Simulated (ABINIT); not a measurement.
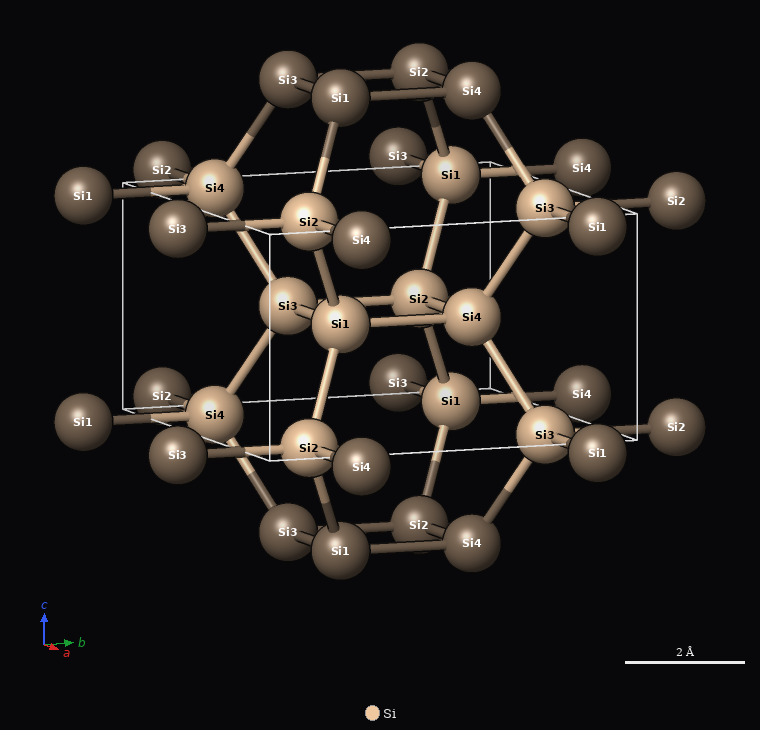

The starting structure (ball-and-stick view of the cell 2 times as large as that of the calculation, set on its symmetry axes, seen slightly off an axis; neighbours outside the cell are drawn fainter; atoms are numbered from 1 in the order of the input). An atom can appear more than once, as a periodic image. Near neighbours in the periodic cell (some may lie outside the picture): Si has 4 Si at 2.34 to 2.38 Å.

**Geometry relaxation, with input and output: Si (part 1 of 2)**

The run: geometry relaxation of Si (4 atoms in the cell). Method and program: Kohn-Sham DFT of a periodic cell, r2SCAN, JTH PAW PBE v2.0, no spin polarisation (ABINIT 10.8.3).

The structure derives from a Materials Project entry.

### Input
```
# Pseudopotentials
pp_dirpath "./"
pseudos "Si.GGA_PBE-JTH.xml"

# Structure
acell 9.6009852703 9.6009852703 9.6009852703
rprim
    -0.6545347976     0.6545347976     0.3783760001
     0.6545347976    -0.6545347976     0.3783760001
     0.6545347976     0.6545347976    -0.3783760001
ntypat 1
znucl 14
natom 4
typat 1 1 1 1
xred
     0.8211989400     0.1788010600     0.0000000000
     0.1788010600     0.8211989400     0.0000000000
     0.8211989400     0.8211989400     0.6423978800
     0.1788010600     0.1788010600     0.3576021200
chkprim 0
chksymtnons 0
tolsym 1.0e-6

# Plane-wave basis
ecut 18.0
pawecutdg 36.0

# k points
kptopt 1
ngkpt 7 7 7
nshiftk 1
shiftk 0.0 0.0 0.0

# Exchange and correlation
ixc -497498
usekden 1
pawxcdev 0

# Bands and occupations
nband 12
occopt 3
tsmear 0.00183747

# SCF cycle
nstep 100
tolvrs 1.0e-7

# Output
iomode 3
prtwf 0
prtden 0
prteig 0
prtebands 0

# Relaxation
ionmov 2
ntime 60
tolmxf 5.0e-5
optcell 2
dilatmx 1.08
ecutsm 0.5
```

Machine: 4 threads of Arm Neoverse V1, 24 GiB of memory available, shared host.

Run as:
```bash
mpirun --bind-to none -np 4 abinit run.abi > log 2>&1
```

### Output
```
.Version 10.8.3 of ABINIT
 Symmetries : space group I4/m m m (#139); Bravais tI (body-center tetrag.)
================================================================================
 Values of the parameters that define the memory need of the present run
     intxc =       0    ionmov =       2      iscf =      17    lmnmax =       8
     lnmax =       4     mgfft =      40  mpssoang =       2    mqgrid =    3001
     natom =       4  nloc_mem =       2    nspden =       1   nspinor =       1
    nsppol =       1      nsym =      16    n1xccc =       1    ntypat =       1
    occopt =       3   xclevel =       2
       mpw =        2658          nfft =       64000          nkpt =          40
Pmy_natom=         1
 PAW method is used; the additional fine FFT grid is defined by:
   mgfftf=        60    nfftf =    216000
================================================================================
================================================================================

--------------------------------------------------------------------------------
------------- Echo of variables that govern the present computation ------------
--------------------------------------------------------------------------------
 -outvars: echo values of preprocessed input variables --------
            acell      9.6009852703E+00  9.6009852703E+00  9.6009852703E+00 Bohr
              amu      2.80855000E+01
          chkprim           0
      chksymtnons           0
          dilatmx      1.08000000E+00
             ecut      1.80000000E+01 Hartree
           ecutsm      5.00000000E-01 Hartree
           ionmov           2
              ixc     -497498
         kptrlatt        7    0    0      0    7    0      0    0    7
          kptrlen      5.08589537E+01
            natom           4
            nband          12
            ngfft          40      40      40
          ngfftdg          60      60      60
             nkpt          40
            nstep         100
             nsym          16
            ntime          60
           ntypat           1
           occopt           3
          optcell           2
        pawecutdg      3.60000000E+01 Hartree
         pawxcdev           0
           prtden           0
        prtebands           0
           prteig           0
          prtkden           1
            prtwf           0
            rprim     -6.5453479760E-01  6.5453479760E-01  3.7837600010E-01
                       6.5453479760E-01 -6.5453479760E-01  3.7837600010E-01
                       6.5453479760E-01  6.5453479760E-01 -3.7837600010E-01
          spgroup         139
           tolsym      1.00000000E-06
           tolvrs      1.00000000E-07
           tsmear      1.83747000E-03 Hartree
            typat      1  1  1  1
          usekden           1
           useylm           1
           xangst     -2.1362583605E+00  2.1362583605E+00  1.9223856588E+00
                       2.1362583605E+00 -2.1362583605E+00  1.9223856588E+00
                       2.1362583605E+00  2.1362583605E+00  1.9223856588E+00
                       1.1891859272E+00  1.1891859272E+00 -7.6858062829E-18
            xcart     -4.0369432354E+00  4.0369432354E+00  3.6327824036E+00
                       4.0369432354E+00 -4.0369432354E+00  3.6327824036E+00
                       4.0369432354E+00  4.0369432354E+00  3.6327824036E+00
                       2.2472357152E+00  2.2472357152E+00 -1.4524068932E-17
             xred      8.2119894000E-01  1.7880106000E-01 -2.8456231280E-17
                       1.7880106000E-01  8.2119894000E-01 -7.5698146839E-18
                       8.2119894000E-01  8.2119894000E-01  6.4239788000E-01
                       1.7880106000E-01  1.7880106000E-01  3.5760212000E-01
            znucl       14.00000

================================================================================

 chkinp: Checking input parameters for consistency.

================================================================================
== DATASET  1 ==================================================================

--- !DatasetInfo
iteration_state: {dtset: 1, }
dimensions: {natom: 4, nkpt: 40, mband: 12, nsppol: 1, nspinor: 1, nspden: 1, mpw: 2658, }
cutoff_energies: {ecut:  18.0, pawecutdg:  36.0, }
electrons: {nelect:   1.60000000E+01, charge:   0.00000000E+00, occopt:   3.00000000E+00, tsmear:   1.83747000E-03, }
meta: {optdriver: 0, ionmov: 2, optcell: 2, iscf: 17, paral_kgb: 0, }
...

 Real(R)+Recip(G) space primitive vectors, cartesian coordinates (Bohr,Bohr^-1):
 R(1)= -6.2841790  6.2841790  3.6327824  G(1)=  0.0000000  0.0795649  0.1376355
 R(2)=  6.2841790 -6.2841790  3.6327824  G(2)=  0.0795649  0.0000000  0.1376355
 R(3)=  6.2841790  6.2841790 -3.6327824  G(3)=  0.0795649  0.0795649  0.0000000
 Unit cell volume ucvol=  5.7384746E+02 bohr^3
 Angles (23,13,12)=  9.82312295E+01  9.82312295E+01  1.35533751E+02 degrees

 Coarse grid specifications (used for wave-functions):

 getcut: wavevector=  0.0000  0.0000  0.0000  ngfft=  40  40  40
         ecut(hartree)=     20.995   => boxcut(ratio)=   2.02023

 Fine grid specifications (used for densities):

 getcut: wavevector=  0.0000  0.0000  0.0000  ngfft=  60  60  60
         ecut(hartree)=     41.990   => boxcut(ratio)=   2.14313

--- Pseudopotential description ------------------------------------------------
- pspini: atom type   1  psp file is ./Si.GGA_PBE-JTH.xml
 Pseudopotential format is: paw10
 basis_size (lnmax)=  4 (lmn_size=  8), orbitals=   0   0   1   1
 Spheres core radius: rc_sph= 1.90944987
 Shapefunction is BESSEL type: shapef(r,l)=aa(1,l)*jl(q(1,l)*r)+aa(2,l)*jl(q(2,l)*r)
 Radius for shape functions =  1.60149249
 Compensation charge density is not taken into account in XC energy/potential

   3.02865868E+02                                ecore*ucvol(ha*bohr**3)
--------------------------------------------------------------------------------

================================================================================

=== [ionmov= 2] Broyden-Fletcher-Goldfarb-Shanno method (forces)
================================================================================

--- Iteration: ( 1/60) Internal Cycle: (1/1)
--------------------------------------------------------------------------------

---SELF-CONSISTENT-FIELD CONVERGENCE--------------------------------------------

--- !BeginCycle
iteration_state: {dtset: 1, itime: 1, icycle: 1, }
solver: {iscf: 17, nstep: 100, nline: 4, wfoptalg: 10, }
tolerances: {tolvrs: 1.00E-07, }
...

     iter   Etot(hartree)      deltaE(h)  residm     nres2
 ETOT  1  -8.7006822190037    -8.701E+00 1.511E-02 9.022E+00
 ETOT  2  -8.6382983243545     6.238E-02 4.847E-03 2.003E+00
 ETOT  3  -8.6366712882176     1.627E-03 2.441E-03 3.683E-02
 ETOT  4  -8.6369025310875    -2.312E-04 7.211E-04 1.232E-02
 ETOT  5  -8.6370109790247    -1.084E-04 9.910E-04 2.785E-04
 ETOT  6  -8.6370502215974    -3.924E-05 1.921E-04 1.289E-04
 ETOT  7  -8.6370729272870    -2.271E-05 2.125E-04 6.404E-05
 ETOT  8  -8.6370873868498    -1.446E-05 3.351E-05 1.058E-05
 ETOT  9  -8.6370982675611    -1.088E-05 4.010E-05 2.475E-05
 ETOT 10  -8.6371086690559    -1.040E-05 9.712E-06 6.703E-07
 ETOT 11  -8.6371156768053    -7.008E-06 1.176E-05 9.137E-06
 ETOT 12  -8.6371214515626    -5.775E-06 5.924E-06 2.432E-06
 ETOT 13  -8.6371199838837     1.468E-06 4.108E-06 1.880E-05
 ETOT 14  -8.6371258722064    -5.888E-06 3.600E-06 1.385E-05
 ETOT 15  -8.6371277681194    -1.896E-06 1.492E-06 1.715E-05
 ETOT 16  -8.6371273452652     4.229E-07 2.169E-06 1.728E-05
 ETOT 17  -8.6371366848264    -9.340E-06 9.207E-07 1.240E-05
 ETOT 18  -8.6371354441954     1.241E-06 1.286E-06 1.485E-05
 ETOT 19  -8.6371366622847    -1.218E-06 5.454E-07 1.566E-05
 ETOT 20  -8.6371381581020    -1.496E-06 7.728E-07 1.433E-05
 ETOT 21  -8.6371568260906    -1.867E-05 3.034E-06 1.439E-05
 ETOT 22  -8.6371309241735     2.590E-05 7.084E-07 4.155E-05
 ETOT 23  -8.6371366200441    -5.696E-06 2.498E-07 2.950E-05
 ETOT 24  -8.6371529679696    -1.635E-05 4.246E-07 1.749E-05
 ETOT 25  -8.6371568279007    -3.860E-06 2.417E-07 1.149E-05
 ETOT 26  -8.6371563323020     4.956E-07 3.128E-07 1.084E-05
 ETOT 27  -8.6371580529429    -1.721E-06 1.345E-07 1.260E-05
 ETOT 28  -8.6371598124922    -1.760E-06 2.878E-07 1.286E-05
 ETOT 29  -8.6371655501025    -5.738E-06 4.251E-07 1.406E-05
 ETOT 30  -8.6371673267539    -1.777E-06 2.527E-07 8.763E-06
 ETOT 31  -8.6371716893067    -4.363E-06 1.015E-06 2.823E-06
 ETOT 32  -8.6371728128671    -1.124E-06 2.141E-07 7.542E-06
 ETOT 33  -8.6371730911763    -2.783E-07 3.354E-07 5.994E-06
 ETOT 34  -8.6371731077224    -1.655E-08 2.049E-07 9.406E-06
 ETOT 35  -8.6371731883746    -8.065E-08 1.913E-07 5.526E-06
 ETOT 36  -8.6371733480123    -1.596E-07 1.874E-07 3.845E-06
 ETOT 37  -8.6371733793417    -3.133E-08 1.925E-07 2.658E-06
 ETOT 38  -8.6371732251710     1.542E-07 1.638E-07 1.095E-06
 ETOT 39  -8.6371732189777     6.193E-09 1.913E-07 1.322E-06
 ETOT 40  -8.6371732648045    -4.583E-08 1.577E-07 1.063E-06
 ETOT 41  -8.6371734036172    -1.388E-07 1.733E-07 2.119E-06
 ETOT 42  -8.6371733302453     7.337E-08 1.468E-07 7.497E-07
 ETOT 43  -8.6371734140748    -8.383E-08 1.648E-07 2.457E-08

 At SCF step   43       nres2   =  2.46E-08 < tolvrs=  1.00E-07 =>converged.

Result for kinetic energy density :

--------------------------------------------------------------------------------
 Total kinetic energy density [Ha/Bohr^3]
)     Maximum=    4.5370E-02  at reduced coord.    0.8333    0.8333    0.6667
)     Minimum=    1.0227E-03  at reduced coord.    0.7333    0.2333    0.5000
   Integrated=    5.9869E+00
--------------------------------------------------------------------------------

 Cartesian components of stress tensor (hartree/bohr^3)
  sigma(1 1)=  3.30334936E-06  sigma(3 2)=  0.00000000E+00
  sigma(2 2)=  3.30334936E-06  sigma(3 1)=  0.00000000E+00
  sigma(3 3)=  4.13504867E-06  sigma(2 1)=  0.00000000E+00

--- !ResultsGS
iteration_state: {dtset: 1, itime: 1, icycle: 1, }
comment   : Summary of ground state results
lattice_vectors:
- [ -6.2841790,   6.2841790,   3.6327824, ]
- [  6.2841790,  -6.2841790,   3.6327824, ]
- [  6.2841790,   6.2841790,  -3.6327824, ]
lattice_lengths: [   9.60099,    9.60099,    9.60099, ]
lattice_angles: [ 98.231,  98.231, 135.534, ] # degrees, (23, 13, 12)
lattice_volume:   5.7384746E+02
convergence: {deltae: -8.383E-08, res2:  2.457E-08, residm:  1.648E-07, diffor: null, }
etotal    :  -8.63717341E+00
entropy   :   0.00000000E+00
fermie    :   1.84274363E-01
cartesian_stress_tensor: # hartree/bohr^3
- [  3.30334936E-06,   0.00000000E+00,   0.00000000E+00, ]
- [  0.00000000E+00,   3.30334936E-06,   0.00000000E+00, ]
- [  0.00000000E+00,   0.00000000E+00,   4.13504867E-06, ]
pressure_GPa:  -1.0534E-01
xred      :
- [  8.2120E-01,   1.7880E-01,  -2.8456E-17, Si]
- [  1.7880E-01,   8.2120E-01,  -7.5698E-18, Si]
- [  8.2120E-01,   8.2120E-01,   6.4240E-01, Si]
- [  1.7880E-01,   1.7880E-01,   3.5760E-01, Si]
cartesian_forces: # hartree/bohr
- [ -1.68069437E-05,   1.68069437E-05,  -9.92771292E-22, ]
- [  1.68069437E-05,  -1.68069437E-05,   1.02877618E-21, ]
- [  1.68069437E-05,   1.68069437E-05,  -9.56800061E-22, ]
- [ -1.68069437E-05,  -1.68069437E-05,   9.20795170E-22, ]
force_length_stats: {min:   2.37686077E-05, max:   2.37686077E-05, mean:   2.37686077E-05, }
...

 Integrated electronic density in atomic spheres:
 ------------------------------------------------
 Atom  Sphere_radius  Integrated_density
    1        1.90945          1.52683692
    2        1.90945          1.52683692
    3        1.90945          1.52683692
    4        1.90945          1.52683692

---OUTPUT-----------------------------------------------------------------------

 Cartesian coordinates (xcart) [bohr]
 -4.03694323544229E+00  4.03694323544229E+00  3.63278240359513E+00
  4.03694323544229E+00 -4.03694323544229E+00  3.63278240359513E+00
  4.03694323544229E+00  4.03694323544229E+00  3.63278240359513E+00
  2.24723571521410E+00  2.24723571521410E+00 -1.45240689315552E-17
 Reduced coordinates (xred)
  8.21198940000000E-01  1.78801060000000E-01 -2.84562312797157E-17
  1.78801060000000E-01  8.21198940000000E-01 -7.56981468389046E-18
  8.21198940000000E-01  8.21198940000000E-01  6.42397880000000E-01
  1.78801060000000E-01  1.78801060000000E-01  3.57602120000000E-01
 Cartesian forces (fcart) [Ha/bohr]; max,rms= 1.68069E-05 1.37228E-05 (free atoms)
 -1.68069436970565E-05  1.68069436970565E-05 -9.92771292345614E-22
  1.68069436970565E-05 -1.68069436970565E-05  1.02877618331583E-21
  1.68069436970565E-05  1.68069436970565E-05 -9.56800061042616E-22
 -1.68069436970565E-05 -1.68069436970565E-05  9.20795170072404E-22
 Gradient of E wrt nuclear positions in reduced coordinates (gred)
 -2.11235683611819E-04  2.11235683611819E-04 -3.04241236493547E-21
  2.11235683611819E-04 -2.11235683611819E-04  3.17321029929541E-21
  4.03995614220644E-21  2.91173670882229E-21 -2.11235683611819E-04
 -3.90915820784649E-21 -2.78093877446234E-21  2.11235683611819E-04
 Scale of Primitive Cell (acell) [bohr]
  9.60098527030000E+00  9.60098527030000E+00  9.60098527030000E+00
 Real space primitive translations (rprimd) [bohr]
 -6.28417895065639E+00  6.28417895065639E+00  3.63278240359513E+00
  6.28417895065639E+00 -6.28417895065639E+00  3.63278240359513E+00
  6.28417895065639E+00  6.28417895065639E+00 -3.63278240359513E+00
 Unitary Cell Volume (ucvol) [Bohr^3]=  5.73847460362956E+02
 Angles (23,13,12)= [degrees]
  9.82312294945125E+01  9.82312294945125E+01  1.35533750823508E+02
 Lengths [Bohr]
  9.60098527025306E+00  9.60098527025306E+00  9.60098527025306E+00
 Stress tensor in cartesian coordinates (strten) [Ha/bohr^3]
  3.30334936480279E-06  0.00000000000000E+00  0.00000000000000E+00
  0.00000000000000E+00  3.30334936480289E-06  0.00000000000000E+00
  0.00000000000000E+00  0.00000000000000E+00  4.13504866902622E-06
 Total energy (etotal) [Ha]= -8.63717341407480E+00

--- Iteration: ( 2/60) Internal Cycle: (1/1)
--------------------------------------------------------------------------------

---SELF-CONSISTENT-FIELD CONVERGENCE--------------------------------------------

--- !BeginCycle
iteration_state: {dtset: 1, itime: 2, icycle: 1, }
solver: {iscf: 17, nstep: 100, nline: 4, wfoptalg: 10, }
tolerances: {tolvrs: 1.00E-07, }
...

     iter   Etot(hartree)      deltaE(h)  residm     nres2
 ETOT  1  -8.6371739544622    -8.637E+00 5.102E-03 3.198E-05
 ETOT  2  -8.6371739785462    -2.408E-08 2.509E-07 1.803E-06
 ETOT  3  -8.6371739800996    -1.553E-09 1.182E-07 4.411E-07
 ETOT  4  -8.6371739798217     2.779E-10 1.644E-07 4.040E-08

 At SCF step    4       nres2   =  4.04E-08 < tolvrs=  1.00E-07 =>converged.

Result for kinetic energy density :
```

Run time: the r2SCAN cell relaxation behind this (4 atoms in its input) needed 3.6 min (wall time) on 4 MPI ranks of Arm Neoverse V1. The machine was shared, so the time is rough.
